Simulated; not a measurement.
**Run report: Zn4HSe4 (charge +1), single-point calculation**

- system: Zn4HSe4 (defect cell, 9 atoms in the cell, total charge +1)
- method: DFT LDA, scalar-relativistic, plane waves, PAW, PAW set soft_1, no spin polarisation

The structure derives from a Materials Project entry. Figures and captions count atoms from 1; the log counts them from 0 in places.

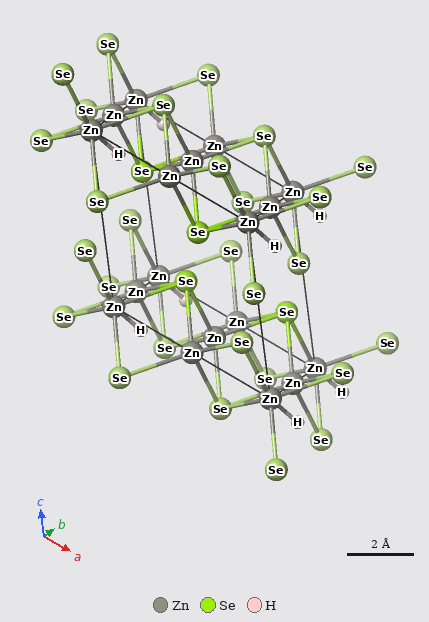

Fig. 1: The structure (ball-and-stick view of the cell of the calculation, seen slightly off an axis; neighbours outside the cell are drawn fainter).

### Results in brief

| quantity | value |
| --- | --- |
| outcome | converged |
| electrons treated | 112 |
| free energy | −34543.3280 eV |
| Fermi energy | 7.751 eV |
| gap on the k-point mesh | 0.39 eV |
| pressure | 2.56 GPa |
| largest force (length of the vector) | 3.199 eV/Å |
| hardware | 4 threads of Arm Neoverse N1, 98 GiB of memory available, shared host |
| wall time | 65 s (CPU time 4.2 min) |
| peak memory | 0.86 GiB |

### Notes

Warnings of the run: the PAW datasets were made with another functional.

### The input
```yaml
crystal:
  lattice:
    - [-3.9820046754, -3.9820046754, 0.0]
    - [-3.9820046754, 3.9820046754, 0.0]
    - [3.9820046754, 0.0, -5.2585263399]
  atoms:
    - { symbol: Zn, position: [1.0, 1.0, 1.0] }
    - { symbol: Zn, position: [0.5, 0.5, 1.0] }
    - { symbol: Zn, position: [1.0, 0.5, 1.0] }
    - { symbol: Zn, position: [0.5, 1.0, 1.0] }
    - { symbol: Se, position: [0.1101682683, 0.6101682683, 0.7203365366] }
    - { symbol: Se, position: [0.6101682683, 0.1101682683, 0.7203365366] }
    - { symbol: Se, position: [0.8898317317, 0.8898317317, 0.2796634634] }
    - { symbol: Se, position: [0.3898317317, 0.3898317317, 0.2796634634] }
    - { symbol: H, position: [1.1249792674, 0.1249792674, 0.9088740959] }
total_charge: 1
basis:
  ecutwfc: 420
kpoints:
  mp_grid: { grid: [6, 6, 6] }
hamiltonian:
  xc: lda
  pseudopotentials: { kind: paw, paw: { folder: soft_1 } }
scf:
  occupations: { method: gaussian, width: 0.05 }
output:
  forces: true
  stress: true
  eigenvalues: true
  write_density: true
  write_potential: true
  elf: true
  volumetric_format: npy
```

Launch command:
```bash
dft run input.yaml --threads 4 --pin off --max-ram 8192MiB --backend cpu --events-out ev --progress --plain --runs-dir out
```

### Output
```
Warning: [file] the record states the generating functional pbe (its physics header spells it `PBE`), which answers neither for hamiltonian.xc's functional nor for the lda family's — results may be inconsistent (PPs are generated against a specific XC)
Warning: [file] the record states the generating functional pbe (its physics header spells it `PBE`), which answers neither for hamiltonian.xc's functional nor for the lda family's — results may be inconsistent (PPs are generated against a specific XC)
Warning: [file] the record states the generating functional pbe (its physics header spells it `PBE`), which answers neither for hamiltonian.xc's functional nor for the lda family's — results may be inconsistent (PPs are generated against a specific XC)
Engine: dft, aarch64-unknown-linux-gnu
Pseudopotentials: kind: paw
Pseudopotential: Zn, paw, valence charge 12, recommended cutoff 420 eV (normal), [file]
Pseudopotential: Se, paw, valence charge 16, recommended cutoff 420 eV (normal), [file]
Pseudopotential: H, paw, valence charge 1, recommended cutoff 420 eV (normal), [file]
Functional definition: SPW92
  exchange = slater_x
  correlation = pw_c
Crystal: 9 atoms, lattice volume = 166.762 Å³
Basis set: ecut = 420 eV, 3273 PW (Γ)
Bands: 68, of which v1, the nominal top of the filled ones, is band 56 counted from 1 (55 counted from 0)
Symmetry: 2 space group operations
Space group: Cm (ITA 8), of the structure as read, at distance tolerance 5.5e-5 Å
k-points: 68 of 216 (time reversal used)
Non-local potential: Zn, projectors of the file, l = 0: 2, l = 1: 2, l = 2: 3, l = 3: 1
Non-local potential: Se, projectors of the file, l = 0: 2, l = 1: 2, l = 2: 3, l = 3: 1
Non-local potential: H, projectors of the file, l = 0: 2, l = 1: 1
PAW form: soft (Blöchl's): semilocal exchange-correlation on the pseudo side does not see the compensation charge
PAW frozen core: Zn, regenerated for the run's functional, and the local potential with it (the file was generated under x = pbe(κ = 0.804, μ = 0.2195149727645171), c = pbe(β = 0.06672455060314922))
PAW frozen core: Se, regenerated for the run's functional, and the local potential with it (the file was generated under x = pbe(κ = 0.804, μ = 0.2195149727645171), c = pbe(β = 0.06672455060314922))
PAW one-centre angular grid: Zn, 590 points (default); XC on 64 Gauss nodes
PAW one-centre angular grid: Se, 590 points (default); XC on 64 Gauss nodes
PAW one-centre angular grid: H, 110 points (default); XC on 64 Gauss nodes
Initial density: superposition of atomic densities (chi_scale 0.1, normalization cell, long waves kept (reshape's long-wave potential 0.08 eV rms))
Initial wavefunctions: pseudopotential atomic-orbital guess
Functional: x = slater, c = lda
SCF iter   1: F=—  HF=-34547.793734 eV  |F-HF|=—  |Δ(HF+E_count)|=         —  Δρ=9.49e-2  dr2=1.57e1  ethr=3.10e-3  ⟨swp⟩=6.1  Hψ=19453  notcnv=0  defer=102
preconditioner: auto → Resta (q_TF=auto, 2.553 Å⁻¹)  ε∞=4.7  [insulator: Δε(μ)=0.140 eV  Ē_g=12.680 eV  σ=0.050 eV  W_gap=0.95  n_scr=44 (ndim 8)  ℏωp=24.4 eV  f_vac=0.025  D(μ)=0.03/eV (n_scr^D=0)  ε∞_Penn≈4.7]
SCF iter   2: F=—  HF=-34543.921025 eV  |F-HF|=—  |Δ(HF+E_count)|=    3.87e0  Δρ=1.78e-2  dr2=1.12e0  ethr=3.10e-3  ⟨swp⟩=3.0  Hψ=8397  notcnv=0  defer=391
SCF iter   3: F=—  HF=-34543.392519 eV  |F-HF|=—  |Δ(HF+E_count)|=   5.29e-1  Δρ=1.39e-2  dr2=5.27e-1  ethr=1.00e-3  ⟨swp⟩=2.0  Hψ=7966  notcnv=0  defer=401
SCF iter   4: F=—  HF=-34543.315261 eV  |F-HF|=—  |Δ(HF+E_count)|=   7.73e-2  Δρ=8.49e-3  dr2=7.53e-2  ethr=4.71e-4  ⟨swp⟩=3.0  Hψ=7228  notcnv=0  defer=401
SCF iter   5: F=—  HF=-34543.342931 eV  |F-HF|=—  |Δ(HF+E_count)|=   2.77e-2  Δρ=5.85e-3  dr2=3.39e-2  ethr=6.72e-5  ⟨swp⟩=2.0  Hψ=7969  notcnv=0  defer=398
SCF iter   6: F=—  HF=-34543.328370 eV  |F-HF|=—  |Δ(HF+E_count)|=   1.46e-2  Δρ=1.90e-3  dr2=3.22e-3  ethr=3.03e-5  ⟨swp⟩=2.1  Hψ=7358  notcnv=0  defer=398
SCF iter   7: F=—  HF=-34543.327701 eV  |F-HF|=—  |Δ(HF+E_count)|=   6.70e-4  Δρ=5.92e-4  dr2=4.15e-4  ethr=2.88e-6  ⟨swp⟩=2.0  Hψ=7432  notcnv=0  defer=398
SCF iter   8: F=—  HF=-34543.327969 eV  |F-HF|=—  |Δ(HF+E_count)|=   2.68e-4  Δρ=2.15e-4  dr2=7.78e-5  ethr=3.71e-7  ⟨swp⟩=2.0  Hψ=8034  notcnv=0  defer=398
SCF iter   9: F=—  HF=-34543.328015 eV  |F-HF|=—  |Δ(HF+E_count)|=   4.64e-5  Δρ=4.42e-5  dr2=3.33e-6  ethr=6.94e-8  ⟨swp⟩=2.0  Hψ=8034  notcnv=0  defer=398
SCF iter  10: F=—  HF=-34543.328016 eV  |F-HF|=—  |Δ(HF+E_count)|=   1.23e-6  Δρ=1.86e-5  dr2=4.05e-7  ethr=2.97e-9  ⟨swp⟩=2.0  Hψ=8034  notcnv=0  defer=398
SCF iter  11: F=—  HF=-34543.328017 eV  |F-HF|=—  |Δ(HF+E_count)|=   1.27e-7  Δρ=1.29e-5  dr2=1.85e-7  ethr=8.93e-11  ⟨swp⟩=16.9  Hψ=44432  notcnv=0
SCF iter  12: F=-34543.328016 eV  HF=-34543.328016 eV  |F-HF|=3.17e-9  |Δ(HF+E_count)|=   2.45e-8  Δρ=4.70e-6  dr2=2.30e-8  ethr=8.93e-11  ⟨swp⟩=9.2  Hψ=30683  notcnv=0
SCF 1 converged in 12 iterations: F = -34543.328016 eV  dr2 = 2.30e-8
  greatest PAW one-centre occupation: 1.000 electrons in one spin orbital (limit 2), on the Se atom at site 7 (counted from 0), in its partial waves of l = 2
```

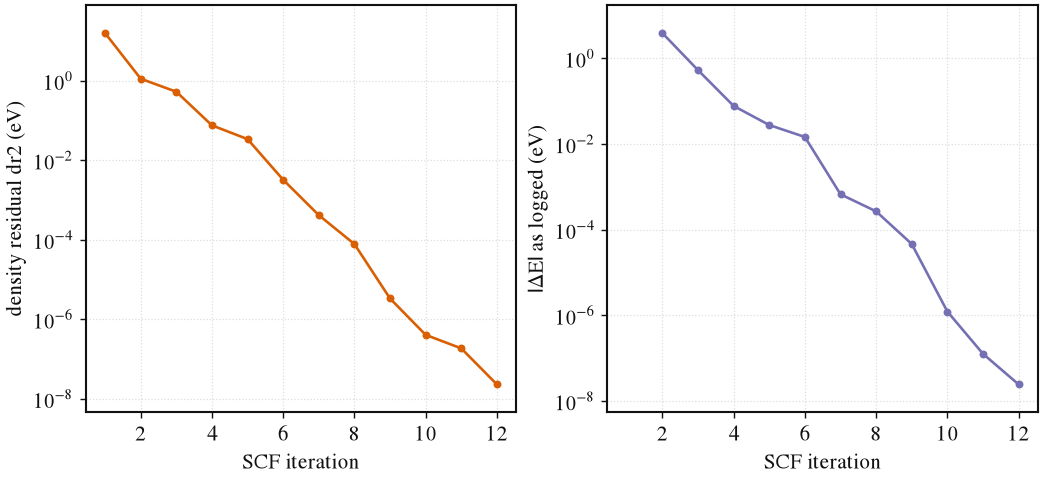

Fig. 2: Convergence of the self-consistent field: density residual dr2 and size of the energy change against the SCF iteration. The residual falls at every step.

```
SCF converged after 12 iterations
Free energy (F): -34543.328016 eV
Harris-Foulkes:  -34543.328016 eV  (|F-HF|=3.17e-9)
Internal energy: -34543.328016 eV  (E = F + TS)
E sigma→0 (E₀):  -34543.328016 eV
Fermi energy:    7.751229 eV
--- Per-component energies (eV) ---
  E_band       = -1508.471017
  E_kinetic    = 1042.094625
  E_local      = -19141.908777  (includes V_loc(G=0)·N_el)
  E_nonlocal   = 1883.367596
  E_hartree    = 8871.550681
  E_xc         = -651.995495
  E_vxc        = -571.375911  (∫ρ·V_xc dr)
  E_paw        = -15481.727397  (= ΣΔE_a)
  E_vpaw       = -2463.739938  (= ΣTr[D̂ρ^β])
  E_aug_tail   = -0.003182  (compensation charges beyond the density's cutoff)
  E_ewald      = -11079.804082
  E_core_change = 15.098014  (= ΣΔE_core)
  E_smearing   = -0.000000  (= −TS)
  E_closure    = -0.000000  (closes the sum)
  E_deformation_potential = 13.544393  (in the stress; not in F)
  Σ components = -34543.328016   (vs F -34543.328016, Δ=0.00e0)
--- Forces (eV/Å), atoms counted from 1 ---
  atom   1  Zn     3.09386662     0.00000000    -0.81453073
  atom   2  Zn    -0.30876543     0.00000000     0.02614513
  atom   3  Zn    -0.23196967     0.58628702     0.09203508
  atom   4  Zn    -0.23196967    -0.58628702     0.09203508
  atom   5  Se     0.13282835    -0.07089753     0.30489199
  atom   6  Se     0.13282835     0.07089753     0.30489199
  atom   7  Se    -0.30742333     0.00000000    -0.04177155
  atom   8  Se    -0.14757921     0.00000000    -0.20882604
  atom   9  H     -2.13178554     0.00000000     0.24511246
  max |Σ_I F_I| component: 3.05e-5 eV/Å
--- Stress (GPa, compression-positive) ---
        4.661573       0.000000      -0.393269
        0.000000       2.321976       0.000000
       -0.393269       0.000000       0.686509
  P = ⅓ Tr σ = 2.5567 GPa (25.567 kbar)
--- Band table (eV; the first three rows and the last of 68) ---
  k-point 0: bands = ["-40.3705", "-40.3323", "-40.3318", "-40.2154", "-40.2118", "-39.7265", "-39.7263", "-39.7169", "-39.7166", "-39.7114", "-39.7113", "-39.6832", "-39.6831", "-39.6807", "-39.6805", "-39.6603", "-39.6534", "-39.6530", "-39.6377", "-39.6352", "-6.6272", "-5.3138", "-4.9646", "-4.8290", "-1.4193", "-0.4500", "-0.2145", "-0.0309", "0.0019", "0.1424", "0.2681", "0.4226", "0.5775", "0.5783", "0.5872", "0.6553", "0.8221", "0.8308", "0.8945", "0.9328", "0.9535", "0.9669", "0.9945", "1.1656", "1.9546", "2.9850", "3.0231", "3.6333", "4.0552", "4.1479", "4.4235", "4.6846", "4.7120", "7.2309", "7.5480", "7.5559", "7.9458", "9.1548", "9.5671", "11.3366", "12.6066", "12.6074", "12.7799", "13.0605", "13.0977", "13.4153", "15.4529", "15.9554"]
  k-point 1: bands = ["-40.3705", "-40.3323", "-40.3318", "-40.2154", "-40.2118", "-39.7265", "-39.7263", "-39.7169", "-39.7166", "-39.7114", "-39.7113", "-39.6832", "-39.6831", "-39.6807", "-39.6805", "-39.6603", "-39.6534", "-39.6530", "-39.6377", "-39.6352", "-6.5639", "-5.3434", "-4.9676", "-4.9045", "-1.4158", "-0.4552", "-0.2129", "-0.0400", "-0.0043", "0.1343", "0.2637", "0.4105", "0.5624", "0.5733", "0.5853", "0.6573", "0.8100", "0.8171", "0.8804", "0.9331", "0.9531", "0.9637", "0.9949", "1.1623", "1.9937", "2.8702", "2.9354", "3.7290", "4.3759", "4.4688", "4.5649", "4.7860", "4.8164", "6.7165", "7.3424", "7.3553", "8.1269", "9.2589", "10.0570", "11.0983", "11.8799", "11.9669", "12.1498", "12.9571", "13.0595", "13.1328", "15.8507", "16.7601"]
  k-point 2: bands = ["-40.3705", "-40.3323", "-40.3318", "-40.2154", "-40.2118", "-39.7265", "-39.7263", "-39.7169", "-39.7166", "-39.7114", "-39.7113", "-39.6832", "-39.6831", "-39.6807", "-39.6805", "-39.6603", "-39.6534", "-39.6530", "-39.6377", "-39.6352", "-6.4073", "-5.4470", "-5.0396", "-4.9735", "-1.4084", "-0.4662", "-0.2095", "-0.0561", "-0.0165", "0.1101", "0.2547", "0.4031", "0.5330", "0.5628", "0.5727", "0.6624", "0.7889", "0.7890", "0.8543", "0.9337", "0.9530", "0.9588", "0.9954", "1.1565", "2.0488", "2.6807", "2.9187", "4.0280", "4.8573", "4.9249", "5.0070", "5.0377", "5.1247", "6.0754", "6.9202", "6.9349", "8.1064", "9.4253", "10.5979", "10.7562", "10.8735", "11.0345", "11.3741", "12.3675", "13.3105", "13.6495", "15.5609", "16.1996"]
  k-point 67: bands = ["-40.3705", "-40.3323", "-40.3318", "-40.2154", "-40.2118", "-39.7264", "-39.7263", "-39.7169", "-39.7166", "-39.7114", "-39.7114", "-39.6832", "-39.6831", "-39.6806", "-39.6806", "-39.6603", "-39.6534", "-39.6530", "-39.6377", "-39.6352", "-6.0609", "-5.3326", "-5.2669", "-5.2075", "-1.4251", "-0.2073", "-0.1652", "0.0379", "0.0459", "0.3441", "0.5237", "0.5603", "0.5892", "0.6202", "0.6585", "0.6747", "0.7095", "0.7637", "0.7685", "0.7844", "0.7890", "0.8140", "0.8231", "0.8262", "1.3019", "1.8441", "2.5514", "2.7408", "4.9143", "5.1723", "6.1871", "6.3026", "6.4092", "6.6023", "6.6874", "6.9048", "8.2777", "9.7631", "9.8268", "11.1673", "11.6174", "12.9236", "13.0599", "13.2298", "13.3933", "13.6406", "13.9958", "14.3187"]
```

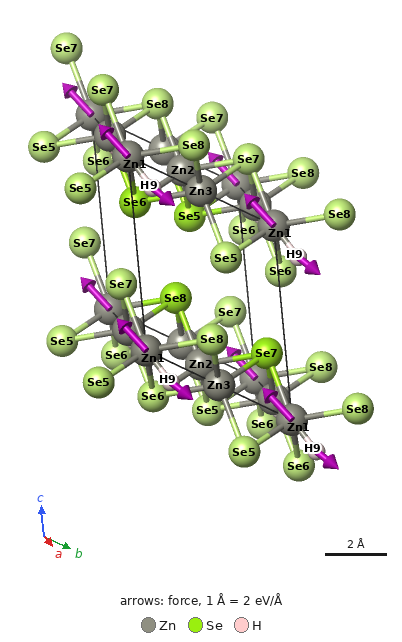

Fig. 3: Forces on the atoms as pink arrows (ball-and-stick view of the cell of the calculation, seen slightly off an axis; neighbours outside the cell are drawn fainter; atoms are numbered from 1 in the order of the input). The largest act on Zn1 (3.20 eV/Å); H9 (2.15 eV/Å). The geometry is not a stationary point of this energy.

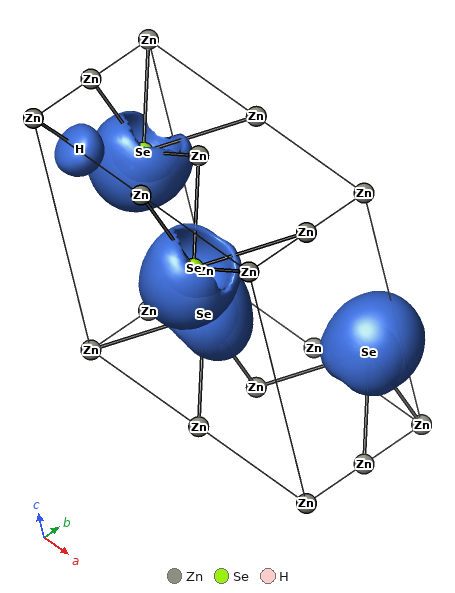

Fig. 4: Isosurface of the electron localisation function at 0.75 (blue), seen slightly off an axis. Only the valence region is drawn (cores and ρ < 0.01 e/Å³ removed). Sticks mark near contacts. The outline is the calculation cell. Along the contacts the grid gives the following. Zn–H (1.44 Å): the ELF climbs to about 1 towards the hydrogen, as it does in any bond to H. Zn–Se (2.48 Å): the ELF is about 0.50 at the midpoint. The fields are those of the smooth PAW valence density.

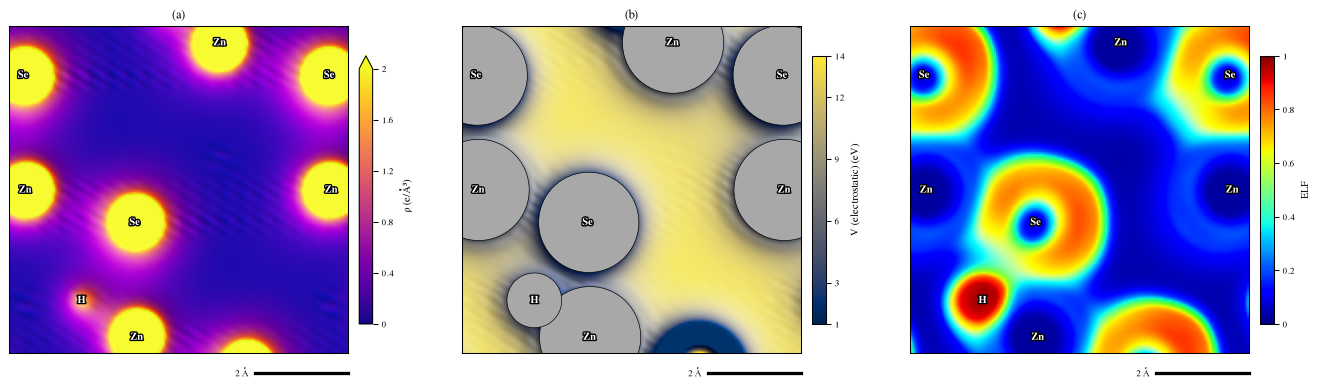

Fig. 5: (a) valence electron density; (b) electrostatic potential (local pseudopotential plus Hartree) felt by an electron; (c) ELF on the (11̄0) plane of the calculation cell. Grey discs, where drawn, cover atomic cores. Atoms in the plane: Zn, Se and H. Zn–H (1.44 Å): ρ at the midpoint is about 1.1 e/Å³, with its minimum of 0.87 e/Å³ about 0.9 Å from Zn; the ELF climbs to about 1 towards the hydrogen. Zn–Se (2.48 Å): the density is about 0.42 e/Å³ at the midpoint; the ELF is about 0.45 at the midpoint. The density dies away to nearly zero in the voids. Outside the cores the potential energy rises away from the atoms and is highest about 2.2 Å from the nearest atoms; outside the discs it spans about 12 eV, and its zero is arbitrary.
